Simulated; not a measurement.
# FeSb: the cost of one run

Computed with an electronic-structure code (DFT PBE, scalar-relativistic, plane waves, PAW, unless a step's input says otherwise).

The COD entry's cell or inner coordinates are ideal or old and differ from later refinements, so a difference from it is no clean test against experiment.

### 1 Starting point

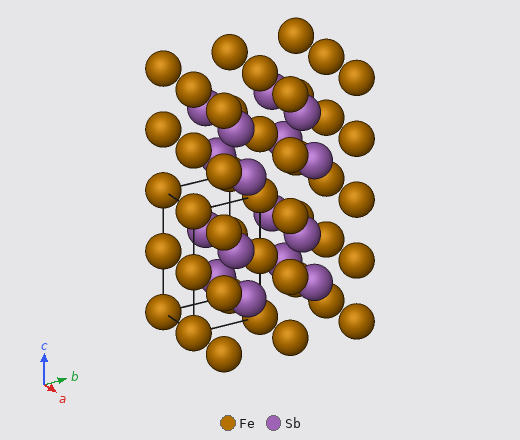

Start, viewed slightly off an axis; iron orange, antimony purple. 2×2×2 cells are drawn. Atoms on the faces are drawn again on the opposite ones.

Structure file:

```cif
data_structure
_symmetry_space_group_name_H-M 'P6_3/mmc'
_symmetry_Int_Tables_number 194
_cell_length_a 4.0600
_cell_length_b 4.0600
_cell_length_c 5.1300
_cell_angle_alpha 90.000
_cell_angle_beta 90.000
_cell_angle_gamma 120.000
_cell_volume 73.23
loop_
_atom_site_label
_atom_site_type_symbol
_atom_site_symmetry_multiplicity
_atom_site_Wyckoff_symbol
_atom_site_fract_x
_atom_site_fract_y
_atom_site_fract_z
_atom_site_occupancy
Fe1 Fe 2 a 0.00000 0.00000 0.00000 1
Sb1 Sb 2 c 0.33333 0.66667 0.25000 1
```

The cell is the deposited one, not relaxed. At PBE, an earlier run found -4.18 GPa for this cell of 18.308 Å³/atom (10×10×8 mesh), a metal on this mesh, moments in the atoms' spheres Fe 1.57; Sb -0.07 μB. The cell is stretched at this level.

### 2 Exchange couplings, spin waves and anisotropy by the force theorem

input.yaml

```yaml
crystal:
  lattice:
    - [4.0599984408, -1.0e-10, 0.0]
    - [-2.0299992203, 3.5160617891, 0.0]
    - [0.0, 0.0, 5.1299997475]
  atoms:
    - { symbol: Fe, position: [0.0, 0.0, 0.0], spin: 1.72 }
    - { symbol: Fe, position: [0.0, 0.0, 0.5], spin: 1.72 }
    - { symbol: Sb, position: [0.3333333333, 0.6666666667, 0.25] }
    - { symbol: Sb, position: [0.6666666667, 0.3333333333, 0.75] }
basis:
  ecutwfc: 420
  ecutrho_ratio: 4
kpoints:
  mp_grid: { grid: [8, 8, 6] }
  band_path:
    path:
      - [[0.0, 0.0, 0.0], [0.5, 0.0, 0.0], [0.33333333, 0.33333333, 0.0], [0.0, 0.0, 0.0], [0.0, 0.0, 0.5], [0.5, 0.0, 0.5], [0.33333333, 0.33333333, 0.5], [0.0, 0.0, 0.5]]
      - [[0.5, 0.0, 0.5], [0.5, 0.0, 0.0]]
      - [[0.33333333, 0.33333333, 0.5], [0.33333333, 0.33333333, 0.0]]
    npoints: 6
hamiltonian:
  xc: pbe
scf:
  occupations: { method: gaussian, width: 0.05 }
  lower_state_search: "off"
output:
  forces: true
  stress: true
  eigenvalues: true
  populations: true
  eigenstates:
    nscf_kmesh: { grid: [8, 8, 6] }
    top_band: c66
    exchange_couplings: { magnetic: [{ site: 0 }, { site: 1 }] }
    magnetocrystalline_anisotropy: {}
magnetization:
  spin_polarized: true
checkpoint:
  read: start.run
  write: ck
  compress: false
  write_wavefunctions: false
  write_every: 100000
```

It reads its starting density from start.run, saved by an earlier run on this cell.

Launch:

```console
$ dft run input.yaml --threads 4 --pin off --max-ram 9216MiB --backend cpu --events-out ev --progress --plain --runs-dir out
```

What time and memory should one allow on 4 threads of AMD EPYC 9R45 (Zen 5), shared host?

About 94 s, with a peak of 1.8 GiB.
